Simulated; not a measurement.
# NaB, mode at Γ of 320.9i cm⁻¹, pattern of space group no. 15: energy from the parent against largest atomic shift, fitted and tested on a withheld row

System: NaB, mode at Γ of 320.9i cm⁻¹, pattern of space group no. 15, 4 Na and 4 B in the cell. Cell as run: a = 6.553, b = 6.553, c = 6.553 Å, angles 105.2, 81.9, 151.5°, 8 atoms. From the study “NaB in Ibam, a phase reached by a soft mode: a soft mode frozen in”.

Method: DFT PBEsol, scalar-relativistic, plane waves, PAW; PAW set soft_1. Settings shared by all rows: cutoff 420 eV, Methfessel-Paxton occupations, smearing width 0.2 eV. Each path keeps the symmetry of its pattern, so a lower phase may lie along a pattern not tried.

Computed values, one withheld:

| largest atomic shift (Å) | energy from the parent (meV/atom) |
| --- | --- |
| 0 | 0.00 |
| 0.04 | -1.62 |
| 0.08 | -6.24 |
| 0.14 | ? |
| 0.22 | -35.30 |
| 0.32 | -53.08 |
| 0.45 | -55.72 |
| 0.6 | -28.92 |

What energy from the parent should the row at largest atomic shift = 0.14 Å hold? Fit a suitable law to the other rows.

**Law.** Measured from the parent, where it is zero, the energy is expanded in even powers of the amplitude, as for a mode whose two signs are alike. In symbols, E = c2 u² + c4 u⁴ + c6 u⁶, with energy from the parent in meV/atom.

**Fit.** Least squares on 6 rows gives c2 = -894.929, c4 = 4103.96 and c6 = -5115.16.

| largest atomic shift (Å) | computed | fit | computed − fit |
| --- | --- | --- | --- |
| 0.04 | -1.62 | -1.421 | -0.199 |
| 0.08 | -6.24 | -5.561 | -0.679 |
| 0.22 | -35.30 | -34.281 | -1.019 |
| 0.32 | -53.08 | -54.100 | 1.020 |
| 0.45 | -55.72 | -55.410 | -0.310 |
| 0.6 | -28.92 | -28.954 | 0.034 |

The quadratic term is negative, so the parent is unstable along this mode; the fit's minimum lies at u = 0.391 Å, 59.2 meV/atom down.

**Prediction.** At largest atomic shift = 0.14 Å the law predicts -16.003 meV/atom. The computed value is -17.37 meV/atom, 1.367 below the prediction (8.5 % of it). The row lies between fitted rows, so this is an interpolation. The miss is 2 times the rms residual of the fit, 0.668.

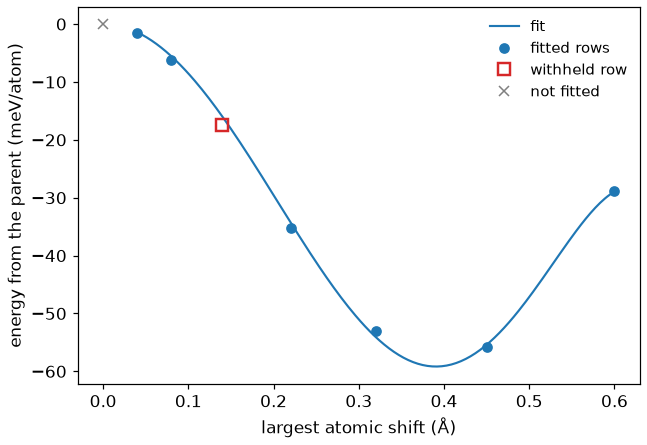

The rows, the fitted law and the withheld row.

Wall times in the study that this comes from, which may hold more runs than are used here (PBEsol, NaB, cutoff 420 eV), all on 4 threads of Arm Neoverse V2, shared host:

| run | atoms | k-mesh | q-mesh | runs | wall time |
| --- | --- | --- | --- | --- | --- |
| SCF | 2 | 6×6×6 to 16×16×16 | – | 3 | 0.75 to 0.8 s each |
| cell relaxation | 2 | 14×14×14 to 16×16×16 | – | 2 | 2.5 s each |
| DFPT phonons | 2 | 16×16×16 | various | 4 | 7.3 s to 3.8 min each |
| SCF | 4 | 12×12×8 | – | 8 | 1.9 to 2.6 s each |
| cell relaxation | 4 | 12×12×8 to 16×16×6 | – | 2 | 12 to 42 s each |
| DFPT phonons | 4 | 16×16×6 | – | 1 | 26 s |
| SCF | 8 | 8×8×8 to 12×12×12 | – | 32 | 2.8 to 31 s each |
| cell relaxation | 8 | 8×8×8 to 12×12×12 | – | 6 | 10 s to 2.8 min each |
| DFPT phonons | 8 | 8×8×8 to 12×12×12 | – | 3 | 3 to 5.8 min each |

[Hosts, paths, dates, database ids (printed as entryN), source tags and the programs' standing remarks are cut or masked in the printed files.]
